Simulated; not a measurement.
# How the atoms sit in CuSiO₃

CuSiO₃, orthorhombic, space group Pmma (No. 51), a = 8.449 Å, b = 2.827 Å and c = 4.612 Å. This is the relaxed structure, by LDA.

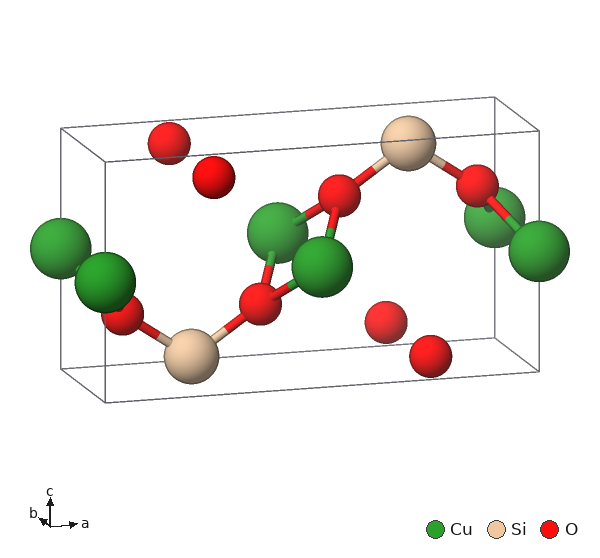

The picture shows more atoms than one cell owns: a corner is shared by eight cells, an edge by four and a face by two. That gives:

| element | place | drawn | share of each | atoms |
| --- | --- | --- | --- | --- |
| Cu | on an edge | 4 | 1/4 | 1 |
| Cu | on a face | 2 | 1/2 | 1 |
| Si | inside | 2 | 1 | 2 |
| O | on a face | 4 | 1/2 | 2 |
| O | inside | 4 | 1 | 4 |

So the cell holds 2 Cu, 2 Si and 6 O, which is two formula units of CuSiO₃.

Its volume is 110.17 Å³ and the atoms in it weigh 279.26 u, so the density is 279.26 × 1.6605 / 110.17 = 4.21 g/cm³.

Run time: 59 s on 1 × NVIDIA GB200 with 16 threads of Arm Neoverse V2, shared host (cell relaxation, LDA, spin-polarised, CuSiO3, 20 atoms, k-mesh 8×8×8, cutoff 420 eV).
